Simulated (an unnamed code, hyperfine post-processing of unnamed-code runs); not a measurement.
# 81Br NMR of paramagnetic TiBr2

How far does Ti shift the 81Br resonances of TiBr2 at 340 K?

Program: the unnamed code. Level of theory: DFT, PBEsol+U, plane-wave PAW, default files (PAW set soft_2), collinear spin, scalar-relativistic. Results are calculated unless marked as measured.

## (1) The structure

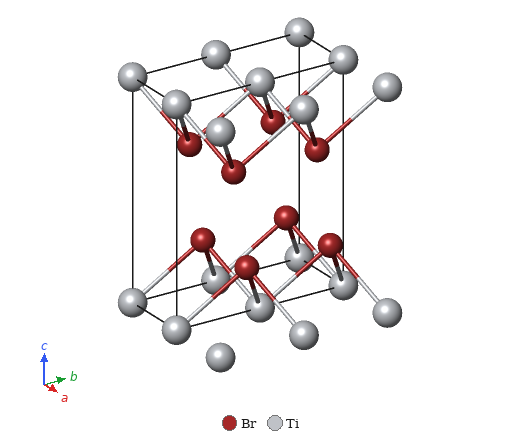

The starting structure, seen slightly off an axis (bromine red, titanium light grey). 2×1×1 cells are drawn. Bonds to atoms that aren't drawn are left out. Some periodic images of atoms are drawn too.

The cell is an entry of the Crystallography Open Database; it need not be the form that is stable at ambient conditions. The run's cell holds 6 atoms, a multiple of the primitive cell, so that one ion can be reversed against another. The atoms were relaxed beforehand at this level of theory at fixed cell, with all moments parallel.

## (2) The ferromagnetic state

The hyperfine field is read from the state with all Ti moments parallel, which stands for the saturated paramagnet. A Hubbard U holds the open shell closer to the ion than the plain functional does, which changes how much spin reaches the ligands.

Contents of input.yaml:

```yaml
crystal:
  lattice:
    - [3.629, 0.0, 0.0]
    - [-3.629, 6.28561238, 0.0]
    - [0.0, 0.0, 6.492]
  atoms:
    - { symbol: Br, position: [0.6666647124, 0.1666647124, 0.7484622898] }
    - { symbol: Br, position: [0.6666647124, 0.6666647124, 0.7484622898] }
    - { symbol: Br, position: [0.3333352876, 0.3333352876, 0.2515377102] }
    - { symbol: Br, position: [0.3333352876, 0.8333352876, 0.2515377102] }
    - { symbol: Ti, position: [0.0, 0.0, 0.0], spin: 2.0 }
    - { symbol: Ti, position: [0.0, 0.5, 0.0], spin: 2.0 }
magnetization:
  spin_polarized: true
kpoints:
  mp_grid: { grid: [7, 7, 4] }
scf:
  lower_state_search: "off"
  occupations: { method: fermi_dirac, width: 0.02 }
hamiltonian:
  xc: pbesol
  hubbard: [{ species: Ti, l: d, u_eff: 3 }]
output:
  efg:
    contact_densities: true
    quadrupole_moments_barn: { Br: 0.2579, Ti: 0.302 }
  forces: false
  write_density: true
  write_potential: true
  elf: true
  volumetric_format: npy
```

Started as:

```sh
$ dft run input.yaml --threads 4 --pin off --max-ram 8192MiB --backend cpu --events-out ev --progress --plain --runs-dir out
```

Numbers of over 12 decimals in the logs are rounded to 6 here.

The program printed:

```text
[a pick of lines, long numbers rounded; other set-up, energy and force rows are left out]
Functional definition: PBEsol
Crystal: 6 atoms, lattice volume = 148.086 Å³
Basis set: ecut = 420 eV, 2897 PW (Γ)
Symmetry: 8 space group operations
Magnetic group: BNS 164.85 (UNI 1315), of the structure as read, at distance tolerance 5.3e-5 Å
k-points: 60 of 196
Functional: x = pbesol(κ = 0.804, μ = 0.123457), c = pbesol(β = 0.046)
SCF iter   1: F=—  HF=-15905.797695 eV  |F-HF|=—  |Δ(HF+E_count)|=         —  Δρ=1.15e-1 (↑1.15e-1 ↓6.09e-2)  dr2=1.11e2  dr2_m=1.27e0  M=4.567 μB ∫|m|=7.037 μB  β_m=1.00  ethr=3.10e-3  ⟨swp⟩=8.5  Hψ=19995  notcnv=0
preconditioner: auto → Kerker (q_TF=auto, 2.292 Å⁻¹)  [metal: Δε(μ)=0.001 eV  Ē_g=6.462 eV  σ=0.020 eV  W_gap=0.01  n_scr=38 (ndim 8)  ℏωp=18.3 eV  f_vac=0.011  D(μ)=6.87/eV (n_scr^D=66)]
SCF iter   2: F=—  HF=-15896.872637 eV  |F-HF|=—  |Δ(HF+E_count)|=    8.93e0  Δρ=3.08e-2 (↑3.08e-2 ↓2.83e-2)  dr2=8.71e0  dr2_m=7.58e-1  M=4.000 μB ∫|m|=4.861 μB  β_m=0.30  ethr=3.10e-3  ⟨swp⟩=3.5  Hψ=9953  notcnv=0  defer=291
SCF iter   3: F=—  HF=-15896.457824 eV  |F-HF|=—  |Δ(HF+E_count)|=   4.15e-1  Δρ=2.63e-2 (↑2.63e-2 ↓2.01e-2)  dr2=4.75e0  dr2_m=5.03e-1  M=4.000 μB ∫|m|=4.655 μB  β_m=0.30  ethr=3.10e-3  ⟨swp⟩=2.6  Hψ=5689  notcnv=0  defer=291
SCF iter   4: F=—  HF=-15895.732186 eV  |F-HF|=—  |Δ(HF+E_count)|=   7.26e-1  Δρ=1.83e-2 (↑1.83e-2 ↓1.54e-2)  dr2=4.01e-1  dr2_m=3.24e-1  M=4.000 μB ∫|m|=4.408 μB  β_m=0.30  ethr=3.10e-3  ⟨swp⟩=3.8  Hψ=8424  notcnv=0  defer=294
SCF iter   5: F=—  HF=-15895.869806 eV  |F-HF|=—  |Δ(HF+E_count)|=   1.38e-1  Δρ=1.34e-2 (↑1.34e-2 ↓1.11e-2)  dr2=1.93e-1  dr2_m=1.82e-1  M=4.000 μB ∫|m|=4.373 μB  β_m=0.30  ethr=7.72e-4  ⟨swp⟩=2.4  Hψ=5990  notcnv=0  defer=303
SCF iter   6: F=—  HF=-15896.005195 eV  |F-HF|=—  |Δ(HF+E_count)|=   1.35e-1  Δρ=1.06e-2 (↑1.06e-2 ↓8.80e-3)  dr2=6.07e-2  dr2_m=1.08e-1  M=4.000 μB ∫|m|=4.359 μB  β_m=1.00  ethr=3.71e-4  ⟨swp⟩=2.8  Hψ=6392  notcnv=0  defer=304
SCF iter   7: F=—  HF=-15896.221782 eV  |F-HF|=—  |Δ(HF+E_count)|=   2.17e-1  Δρ=6.60e-3 (↑6.60e-3 ↓1.52e-3)  dr2=3.55e-2  dr2_m=1.28e-2  M=4.000 μB ∫|m|=4.300 μB  β_m=0.30  ethr=1.17e-4  ⟨swp⟩=4.0  Hψ=8457  notcnv=0  defer=324
SCF iter   8: F=—  HF=-15896.414291 eV  |F-HF|=—  |Δ(HF+E_count)|=   1.93e-1  Δρ=5.36e-3 (↑5.36e-3 ↓1.84e-3)  dr2=1.31e-2  dr2_m=1.60e-2  M=4.000 μB ∫|m|=4.265 μB  β_m=0.30  ethr=6.84e-5  ⟨swp⟩=3.7  Hψ=8042  notcnv=0  defer=315
SCF iter   9: F=—  HF=-15896.578169 eV  |F-HF|=—  |Δ(HF+E_count)|=   1.64e-1  Δρ=5.27e-3 (↑5.27e-3 ↓1.36e-3)  dr2=1.34e-2  dr2_m=1.37e-2  M=4.000 μB ∫|m|=4.242 μB  β_m=0.47  ethr=2.52e-5  ⟨swp⟩=2.9  Hψ=5311  notcnv=0  defer=296
SCF iter  10: F=—  HF=-15896.842744 eV  |F-HF|=—  |Δ(HF+E_count)|=   2.65e-1  Δρ=1.44e-3 (↑1.44e-3 ↓3.96e-4)  dr2=3.57e-3  dr2_m=5.82e-4  M=4.000 μB ∫|m|=4.166 μB  β_m=0.57  ethr=2.52e-5  ⟨swp⟩=4.2  Hψ=8716  notcnv=0  defer=310
[...]
SCF iter  12: F=—  HF=-15896.847239 eV  |F-HF|=—  |Δ(HF+E_count)|=   1.86e-3  Δρ=4.91e-4 (↑4.91e-4 ↓1.06e-4)  dr2=4.30e-4  dr2_m=7.10e-5  M=4.000 μB ∫|m|=4.148 μB  β_m=0.85  ethr=2.66e-6  ⟨swp⟩=2.6  Hψ=7140  notcnv=0  defer=348
SCF iter  13: F=—  HF=-15896.847846 eV  |F-HF|=—  |Δ(HF+E_count)|=   6.07e-4  Δρ=1.52e-4 (↑1.52e-4 ↓4.43e-5)  dr2=3.36e-5  dr2_m=7.68e-6  M=4.000 μB ∫|m|=4.145 μB  β_m=0.92  ethr=8.27e-7  ⟨swp⟩=2.4  Hψ=7455  notcnv=0  defer=349
SCF iter  14: F=—  HF=-15896.847905 eV  |F-HF|=—  |Δ(HF+E_count)|=   5.84e-5  Δρ=5.21e-5 (↑5.21e-5 ↓1.83e-5)  dr2=4.52e-6  dr2_m=8.52e-7  M=4.000 μB ∫|m|=4.145 μB  β_m=0.96  ethr=6.47e-8  ⟨swp⟩=2.3  Hψ=7206  notcnv=0  defer=347
SCF iter  15: F=—  HF=-15896.847915 eV  |F-HF|=—  |Δ(HF+E_count)|=   9.95e-6  Δρ=3.00e-5 (↑3.00e-5 ↓5.40e-6)  dr2=1.15e-6  dr2_m=2.93e-7  M=4.000 μB ∫|m|=4.145 μB  β_m=0.98  ethr=8.70e-9  ⟨swp⟩=2.0  Hψ=6137  notcnv=0  defer=347
SCF iter  16: F=—  HF=-15896.847923 eV  |F-HF|=—  |Δ(HF+E_count)|=   8.01e-6  Δρ=2.15e-5 (↑2.15e-5 ↓5.22e-6)  dr2=5.80e-7  dr2_m=1.46e-7  M=4.000 μB ∫|m|=4.145 μB  β_m=0.99  ethr=2.22e-9  ⟨swp⟩=2.4  Hψ=7033  notcnv=0  defer=347
SCF iter  17: F=—  HF=-15896.847926 eV  |F-HF|=—  |Δ(HF+E_count)|=   3.94e-6  Δρ=1.49e-5 (↑1.49e-5 ↓3.27e-6)  dr2=2.64e-7  dr2_m=6.84e-8  M=4.000 μB ∫|m|=4.145 μB  β_m=1.00  ethr=1.12e-9  ⟨swp⟩=2.4  Hψ=7086  notcnv=0  defer=347
SCF iter  18: F=—  HF=-15896.847930 eV  |F-HF|=—  |Δ(HF+E_count)|=   3.50e-6  Δρ=4.51e-6 (↑4.51e-6 ↓2.13e-6)  dr2=1.21e-7  dr2_m=4.89e-9  M=4.000 μB ∫|m|=4.145 μB  β_m=1.00  ethr=5.08e-10  ⟨swp⟩=3.4  Hψ=9042  notcnv=0  defer=347
iter 19 met the thresholds in force, and the SCF goes on: an eigenvalue changes by 0.26 meV, over its tolerance of 0.07 meV (output.eigenvalues, Limitations)
SCF iter  19: F=-15896.847930 eV  HF=-15896.847930 eV  |F-HF|=3.00e-9  |Δ(HF+E_count)|=   2.03e-7  Δρ=1.73e-6 (↑1.73e-6 ↓1.03e-6)  dr2=2.41e-8  dr2_m=7.48e-10  M=4.000 μB ∫|m|=4.145 μB  β_m=1.00  ethr=1.92e-10  ⟨swp⟩=9.7  Hψ=16279  notcnv=0
SCF iter  20: F=-15896.847930 eV  HF=-15896.847930 eV  |F-HF|=1.13e-9  |Δ(HF+E_count)|=   2.88e-8  Δρ=5.33e-7 (↑5.33e-7 ↓3.92e-7)  dr2=1.81e-9  dr2_m=5.71e-11  M=4.000 μB ∫|m|=4.145 μB  ethr=4.64e-11  ⟨swp⟩=1.1  Hψ=11356  notcnv=0
SCF 1 converged in 20 iterations: F = -15896.847930 eV  dr2 = 1.81e-9
SCF converged after 20 iterations
an eigenvalue changed by more than its tolerance at an iteration that met the thresholds in force, so the SCF went on 1 time: the last check found none over its tolerance
Magnetization: 4.0000 μB (28.0000 up, 24.0000 down)
Absolute magnetization: 4.1420 μB (∫|ρ↑−ρ↓|, with the PAW one-centre terms)
Per-site moments (μB) at R_I (Å): [(-0.0047587, 1.095767), (-0.0047587, 1.095767), (-0.0047587, 1.095767), (-0.0047587, 1.095767), (1.580635, 1.095767), (1.580635, 1.095767)]
Free energy (F): -15896.847930 eV
Fermi energy:    7.701590 eV
--- PAW observables at the nuclei: V_zz in 10²¹ V/m², potentials from the cell's mean, atoms counted from 1 ---
  atom   1  Br V_zz =    +5.878221   η = 0.0011   by run symmetry: allowed   C_q = +36.6566 MHz
            electrostatic potential = -4908.174288 V   contact ρ = 292712.227793 e/Å³   contact ρ_s (e/Å³): all electrons -0.017833, valence -0.007013
  atom   2  Br V_zz =    +5.878221   η = 0.0011   by run symmetry: allowed   C_q = +36.6566 MHz
            electrostatic potential = -4908.174288 V   contact ρ = 292712.227793 e/Å³   contact ρ_s (e/Å³): all electrons -0.017833, valence -0.007013
  atom   3  Br V_zz =    +5.878221   η = 0.0011   by run symmetry: allowed   C_q = +36.6566 MHz
            electrostatic potential = -4908.174288 V   contact ρ = 292712.227793 e/Å³   contact ρ_s (e/Å³): all electrons -0.017833, valence -0.007013
  atom   4  Br V_zz =    +5.878221   η = 0.0011   by run symmetry: allowed   C_q = +36.6566 MHz
            electrostatic potential = -4908.174288 V   contact ρ = 292712.227793 e/Å³   contact ρ_s (e/Å³): all electrons -0.017833, valence -0.007013
  atom   5  Ti V_zz =    +5.535027   η = 0.0002   by run symmetry: allowed   C_q = +40.4186 MHz
            electrostatic potential = -2526.149104 V   contact ρ = 56628.414087 e/Å³   contact ρ_s (e/Å³): all electrons -1.220174, valence +1.806524
  atom   6  Ti V_zz =    +5.535027   η = 0.0002   by run symmetry: allowed   C_q = +40.4186 MHz
            electrostatic potential = -2526.149104 V   contact ρ = 56628.414087 e/Å³   contact ρ_s (e/Å³): all electrons -1.220174, valence +1.806524
--- Band table (eV; the first three rows and the last of 120) ---
  k-point 0 ↑: bands = ["-49.9819", "-49.9772", "-26.5997", "-26.5847", "-26.3573", "-26.3029", "-26.2867", "-26.2867", "-9.4085", "-8.7657", "-8.5453", "-8.4846", "0.7464", "0.8775", "1.7762", "2.7820", "3.0573", "3.4545", "3.7347", "3.8056", "3.8056", "4.3268", "4.8805", "4.8805", "5.6987", "5.8633", "5.8633", "6.9915", "8.3839", "9.3266", "9.7985", "9.8988", "9.8988", "10.2108"]
  k-point 1 ↑: bands = ["-49.9819", "-49.9771", "-26.5997", "-26.5847", "-26.3573", "-26.3029", "-26.2867", "-26.2867", "-9.3417", "-8.8494", "-8.5436", "-8.4841", "0.7219", "1.2029", "1.5637", "2.9048", "3.3217", "3.3653", "3.6572", "3.8347", "3.8347", "3.8443", "4.8332", "4.8332", "5.6541", "5.8602", "5.8602", "6.9776", "8.5586", "9.3428", "9.9563", "9.9563", "10.1263", "10.4234"]
  k-point 2 ↑: bands = ["-49.9818", "-49.9771", "-26.5997", "-26.5847", "-26.3573", "-26.3029", "-26.2867", "-26.2867", "-9.2392", "-8.9689", "-8.5419", "-8.4835", "0.7068", "1.3859", "1.7674", "2.8188", "3.0626", "3.3056", "3.5121", "3.8664", "3.8664", "3.9249", "4.7835", "4.7835", "5.6044", "5.8572", "5.8572", "6.9631", "8.6392", "9.3576", "10.0148", "10.0148", "10.0470", "10.5899"]
  k-point 59 ↓: bands = ["-48.4550", "-48.4537", "-25.4520", "-25.4484", "-24.6254", "-24.6220", "-24.6047", "-24.5878", "-8.6066", "-8.5604", "-8.4467", "-8.4443", "1.7440", "1.7872", "1.9400", "1.9522", "2.5510", "2.7893", "3.1901", "3.4281", "3.4439", "3.4850", "3.5042", "3.5619", "9.8946", "10.1267", "10.1284", "10.4292", "10.6993", "10.9384", "11.1235", "11.2560", "11.3926", "11.6180"]
Occupation matrices written to <dir>
```

It took 20 s on 4 threads of Intel Xeon Platinum 8488C (Sapphire Rapids), shared host; peak memory 0.89 GiB; 73 s of CPU time.

The cell holds 4.00 μB on 2 Ti, so S = 1.00. The contact field is B = (2μ₀/3) μB ρ_s, 7.769 T for 1 e/Å³, and A_iso = γB/(2πS) sums over all ions. The valence part leaves out the polarisation of the shells that the files keep in the core (H has none; for Li and Na most or all inner electrons count as valence):

```
site  atom  atoms in cell               links to Ti  field (T)  valence part (T)  A_iso (MHz)
  Br     1              4  bonded to 3 Ti at 2.66 Å     -0.139           -0.0545        -1.60
```

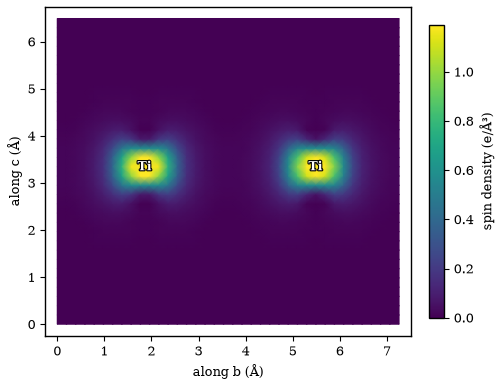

Spin density in the bc plane at fractional x = 0.000, with atoms of Ti within 0.2 Å of it. The map starts off the cell's origin, so that atoms lie inside it.

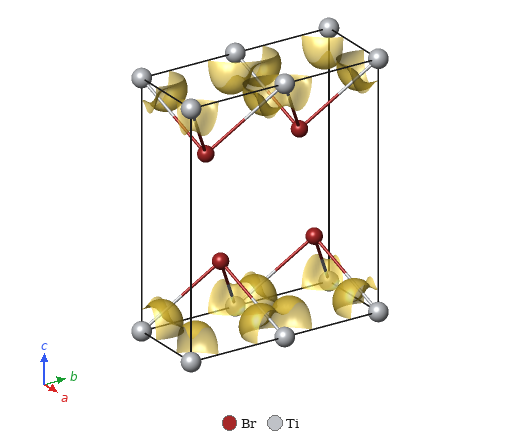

Surface of spin density = 0.09 e/Å³, which holds about 70 % of the integral of its size. Bonds to atoms that aren't drawn are left out.

## (3) Reversing single moments

Above the ordering point the moments are not free: their couplings set the Weiss constant, which scales every shift. Reversing one ion measures these couplings, and shows at once how much of each shift that ion sends.

input.yaml, the sections that differ from step 2:

```yaml
crystal:
  lattice:
    - [3.629, 0.0, 0.0]
    - [-3.629, 6.28561238, 0.0]
    - [0.0, 0.0, 6.492]
  atoms:
    - { symbol: Br, position: [0.6666647124, 0.1666647124, 0.7484622898] }
    - { symbol: Br, position: [0.6666647124, 0.6666647124, 0.7484622898] }
    - { symbol: Br, position: [0.3333352876, 0.3333352876, 0.2515377102] }
    - { symbol: Br, position: [0.3333352876, 0.8333352876, 0.2515377102] }
    - { symbol: Ti, position: [0.0, 0.0, 0.0], spin: -1.6 }
    - { symbol: Ti, position: [0.0, 0.5, 0.0], spin: 1.6 }
output:
  efg:
    contact_densities: true
    quadrupole_moments_barn: { Br: 0.2579, Ti: 0.302 }
  forces: false
# magnetization, kpoints, scf, hamiltonian: as in step 2
```

The program printed:

```text
[a pick of lines, long numbers rounded; other set-up, energy and force rows are left out]
[...]
atom   1  Br V_zz =    +5.893250   η = 0.1542   by run symmetry: allowed   C_q = +36.7503 MHz
[...]
atom   2  Br V_zz =    +5.893250   η = 0.1542   by run symmetry: allowed   C_q = +36.7503 MHz
[...]
atom   3  Br V_zz =    +5.893250   η = 0.1542   by run symmetry: allowed   C_q = +36.7503 MHz
[...]
atom   4  Br V_zz =    +5.893250   η = 0.1542   by run symmetry: allowed   C_q = +36.7503 MHz
[...]
atom   5  Ti V_zz =    +5.102164   η = 0.7041   by run symmetry: allowed   C_q = +37.2577 MHz
[...]
atom   6  Ti V_zz =    +5.102164   η = 0.7041   by run symmetry: allowed   C_q = +37.2577 MHz
[...]
Occupation matrices written to <dir>
```

It took 9.6 s on 4 threads; peak memory 0.87 GiB; 35 s of CPU time.

The parallel state has -15896.8479 eV at zero smearing. Each flip reverses one ion with all its periodic images. It gives an energy and, by half the change of the contact field, the share of that set of ions in each shift at 340 K (ppm; atoms of one site can get unlike shares):

```
atom reversed  energy (eV)  change (meV)          Br
          Ti5  -15896.9636        -115.7  -470 / 105
```

In mean-field theory Θ = ΔE (S + 1) / (6 S k_B): Θ = -447 K. Couplings between an ion and its own images are missing, and in this cell images lie no farther than 1.2 times the shortest distance between magnetic ions, so couplings that may matter are lost and this Θ is not relied on. Θ = 0 is used for the shifts.

## (4) Other levels of theory

Spin transfer to the ligands hangs on how far the functional delocalises the open shell, so other levels show how much the fields depend on it.

Contact fields (T) with all moments parallel; times on 4 threads of Intel Xeon Platinum 8488C (Sapphire Rapids), shared host. HSE06 ran on a 5×5×3 mesh, against 7×7×4 for the first row. r2SCANh ran on a 5×5×3 mesh, against 7×7×4 for the first row. Each level takes the cutoff that its files ask for.

```
                                     level  moment (μB)     time      Br
                         PBEsol +U Ti 3 eV         4.00     20 s  -0.139
PBEsol, all-electron datasets (gap closed)         3.28     19 s   0.475
                       PBEsol (gap closed)         3.27     14 s   0.484
                                     HSE06         4.00  3.6 min   0.115
                                   r2SCANh         4.00  5.5 min    1.23
```

## (5) Shifts at temperature

The shift is δ = B · g μB (S + 1) / (3 k_B (T − Θ)) with g = 2; at 340 K and Θ = 0 K one tesla gives 2634 ppm. The anisotropy is a sum over point dipoles on the Ti ions, scaled alike; on atoms bound to Ti, spin in their own p shell adds an anisotropy that this leaves out.

```
site  nucleus  δ_iso (ppm)  with the calculated Θ  reduced anisotropy (ppm)  asymmetry
  Br     81Br         -365                   -158                        74       0.00
```

The reduced anisotropy is δ_zz − δ_iso, with zz the principal value farthest from δ_iso. The Weiss constant adds its own doubt: exchange couplings from semilocal functionals with a U can miss even their sign, and a Θ lower by 100 K would lower every shift by 23 %.

## (6) A run that failed

One trial run was spoilt on purpose (atoms that overlap).

Changes to input.yaml since step 3:

```diff
@@ -9,5 +9,5 @@
     - { symbol: Br, position: [0.3333352876, 0.3333352876, 0.2515377102] }
-    - { symbol: Br, position: [0.3333352876, 0.8333352876, 0.2515377102] }
-    - { symbol: Ti, position: [0.0, 0.0, 0.0], spin: -1.6 }
-    - { symbol: Ti, position: [0.0, 0.5, 0.0], spin: 1.6 }
+    - { symbol: Br, position: [0.0, 0.5, 0.0] }
+    - { symbol: Ti, position: [0.0, 0.0, 0.0], spin: 2.0 }
+    - { symbol: Ti, position: [0.0, 0.5, 0.0], spin: 2.0 }
 magnetization:
@@ -19,2 +19,3 @@
   occupations: { method: fermi_dirac, width: 0.02 }
+  max_iter: 100
 hamiltonian:
@@ -26,2 +27,2 @@
     quadrupole_moments_barn: { Br: 0.2579, Ti: 0.302 }
-  forces: false
+  forces: true
```

The program printed:

```text
Error: atoms 3 (Br) and 5 (Ti) coincide: fractional positions [0.0, 0.5, 0.0] and [0.0, 0.5, 0.0] are 0.00e0 Å apart, within the symmetry tolerance 1e-5 (fractional) on every axis — remove the duplicate or separate the sites (indices count the expanded atom list at the failing check: the typed cell's during the `space_group:` round-trip, otherwise the final one with `supercell:` and `defects:` applied)
```

Run time: 0.03 s. Hardware: 4 threads; peak memory 0.043 GiB.

The program refused it. It gives no fields.

## (7) Outcome

* spin of Ti: 1.00
* Weiss constant, mean field (rough, not used): -447 K
* 81Br contact shift at 340 K, Θ = 0 K: -365 ppm

At 340 K the Ti moments shift 81Br on Br by -365 ppm, scaled with a pure Curie law. No measured Weiss constant is at hand, and the one from single flips is too rough to scale with, so the shifts are given for a pure Curie law; the couplings found are strong, so their size is uncertain by a factor of two or more. The flip reverses only 4 of the 6 nearest couplings; if all are alike and farther ones are small, Θ would be near -671 K, and at 340 K every shift would be 0.34 times the value at Θ = 0. The calculated Θ of -447 K would multiply them by 0.43. Over the levels shown that keep the moment and carry no mark, the field at Br runs from -0.139 T (PBEsol +U Ti 3 eV) to 1.23 T (r2SCANh); among the sites in the table it changes sign at Br. On Br the levels differ even in sign, so neither size nor sign of that shift is settled. Some levels end with another total moment, so their fields belong to another state. 1 further run of this session (trial settings, or flips that did not finish) is not shown. All this holds only well above the ordering temperature and the strongest exchange, neither of which is computed. The orbital (chemical) shift and the pseudocontact shift from g anisotropy are not included. The moment is taken as spin only; Ti in this state can carry an orbital part, which tends to lower the real effective moment. Couplings this strong may order the moments above this temperature, where no paramagnetic shift is seen. The dipole sum is for a spherical crystallite; bulk susceptibility, which broadens real lines, and quadrupolar couplings are left out.

[Logs are printed without paths, hosts, clocks, repeated set-up lines and the standing remarks that a program may print on its own settings, such as how far it seeks lower states.]

[Hosts, paths, dates, database ids (printed as entryN), source tags and the programs' standing remarks are cut or masked in the printed files.]
